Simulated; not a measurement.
HCl: geometry relaxation

System: HCl.
Method: RKS PBE0-D4/def2-TZVP.

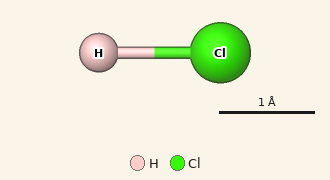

The input geometry (ball-and-stick view, seen on its broad side). Bond lengths as drawn: Cl–H 1.28 Å.

### The input
```yaml
crystal:
  periodic: [false, false, false]
  atoms:
    - {symbol: H, position_ang: [2.757263, -0.812650, 0.004033]}
    - {symbol: Cl, position_ang: [1.996605, -1.771189, 0.377507]}
basis:
  gaussian: {orbitals: def2-TZVP}
hamiltonian: {xc: pbe0, dispersion: d4}
relax: {f_tol: 0.005, max_steps: 200}
```

Hardware: 4 threads of Intel Xeon @ 2.70GHz, 180 GiB of memory available, shared host.

Launched with:
```bash
dft run in.yaml --threads 4 --pin off --events-out ev --progress --plain --max-ram 9574MiB
```

### Log
```
Functional definition: PBE0
  name "PBE0"
  cite "Adamo & Barone, J. Chem. Phys. 110, 6158 (1999) doi:10.1063/1.478522"
  cite "Perdew, Burke & Ernzerhof, Phys. Rev. Lett. 77, 3865 (1996) doi:10.1103/PhysRevLett.77.3865"
  parent pbe
  parameter a = 0.25
  parameter kappa = 0.804
  parameter beta = 0.06672455060314922
  exchange = (1 - a)*pbe_x(kappa = kappa, mu = beta*pi^2/3) + a*exact_x
  correlation = pbe_c(beta = beta)
312 factors; their error is unknown
mean field evaluation 1: about -12535.0602 eV, gradient 9.4e0 eV
mean field evaluation 2: about -12535.1425 eV, gradient 8.7e0 eV
mean field evaluation 4: about -12535.2778 eV, gradient 2.2e-1 eV
mean field evaluation 8: about -12535.3165 eV, gradient 5.6e-4 eV
mean field -12535.31645332 eV, -460.6643829167 hartree, gradient 4.2e-5 eV, S^2 0.000000; 0 other end points of the search recorded, 0 dependent functions left out
the calculation of the forces begins
reference -12535.31646866 eV, -460.6643834807 hartree; 9, 9 occupied and 34, 34 virtual orbitals, 312 factors
relax step   1: F+E_penalty+E_count = -12535.32103165 eV  Δ(F+E_penalty+E_count) = +0.000e0 eV  max|allowed force component| = 1.300e-2 eV/Å  Δτ_max = 0.0000 Å  (21 SCF iters, accepted)
these checks for a lower state are left out or cut short: starts, cluster_reference, orbital_swaps, neighbouring_geometries, increment
312 factors; their error is unknown
mean field evaluation 16: about -12535.3165 eV, gradient 4.0e-6 eV
mean field -12535.31645746 eV, -460.6643830690 hartree, gradient 4.0e-6 eV, S^2 0.000000; 0 other end points of the search recorded, 0 dependent functions left out
the calculation of the forces begins
reference -12535.31647281 eV, -460.6643836330 hartree; 9, 9 occupied and 34, 34 virtual orbitals, 312 factors
relax step   2: F+E_penalty+E_count = -12535.32103554 eV  Δ(F+E_penalty+E_count) = -3.891e-6 eV  max|allowed force component| = 5.297e-3 eV/Å  Δτ_max = 0.0002 Å  (17 SCF iters, accepted)
these checks for a lower state are left out or cut short: starts, cluster_reference, orbital_swaps, neighbouring_geometries, increment
312 factors; their error is unknown
mean field -12535.31645841 eV, -460.6643831038 hartree, gradient 2.1e-5 eV, S^2 0.000000; 0 other end points of the search recorded, 0 dependent functions left out
the calculation of the forces begins
reference -12535.31647375 eV, -460.6643836677 hartree; 9, 9 occupied and 34, 34 virtual orbitals, 312 factors
relax step   3: F+E_penalty+E_count = -12535.32103631 eV  Δ(F+E_penalty+E_count) = -7.723e-7 eV  max|allowed force component| = 5.871e-6 eV/Å  Δτ_max = 0.0001 Å  (15 SCF iters, accepted)
312 factors; their error is unknown
mean field evaluation 32: about -12535.3165 eV, gradient 5.5e-4 eV
```

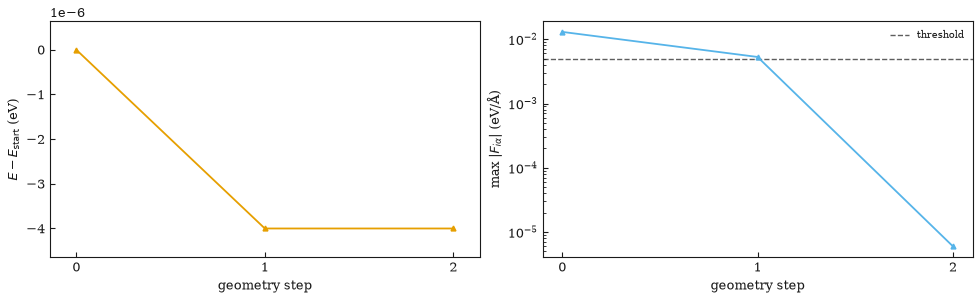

Progress of the relaxation, step by step (the first geometry is step 0 here and step 1 in the log). Over 2 geometry steps the energy falls by next to nothing (0.0 eV). The largest force component goes from 0.013 to under 0.0001 eV/Å. The atoms keep their places after the best rigid fit (all moves are under 0.005 Å).

```
mean field -12535.31645841 eV, -460.6643831038 hartree, gradient 2.6e-5 eV, S^2 0.000000; 1 other end points of the search recorded, 0 dependent functions left out
the calculation of the forces begins
reference -12535.31647375 eV, -460.6643836677 hartree; 9, 9 occupied and 34, 34 virtual orbitals, 312 factors
Total energy: -12535.32105166 eV, -460.6645519027 hartree
Atom 0 at     2.757103    -0.812851     0.004111 Å, force     0.000004     0.000006    -0.000002 eV/Å
Atom 1 at     1.996765    -1.770988     0.377429 Å, force    -0.000004    -0.000006     0.000002 eV/Å
Dipole moment:     0.156135     0.196752    -0.076660 e Å
```

### Trajectory as extended XYZ (Å, eV, eV/Å), 3 frames, from step=1 to step=3
```
2
Properties=species:S:1:pos:R:3:forces:R:3 step=1 energy=-12535.32103
H     2.7573   -0.8126    0.0040   -0.0103  -0.0130   0.0051
Cl    1.9966   -1.7712    0.3775    0.0103   0.0130  -0.0051
2
Properties=species:S:1:pos:R:3:forces:R:3 step=2 energy=-12535.32104
H     2.7572   -0.8128    0.0041   -0.0042  -0.0053   0.0021
Cl    1.9967   -1.7711    0.3775    0.0042   0.0053  -0.0021
2
Properties=species:S:1:pos:R:3:forces:R:3 step=3 energy=-12535.32104
H     2.7571   -0.8129    0.0041    0.0000   0.0000   0.0000
Cl    1.9968   -1.7710    0.3774    0.0000   0.0000   0.0000
```

### Results in brief

```csv
quantity,value
outcome,converged
total energy,−12535.3211 eV
mean-field energy,−12535.3165 eV
dispersion energy,−0.0046 eV
SCF solution under orbital rotations,stable
largest force (length of the vector) at the end,under 0.001 eV/Å
dipole moment,1.26 D
wall time,0.7 s (CPU time 1.6 s)
peak memory,0.5 GiB
```
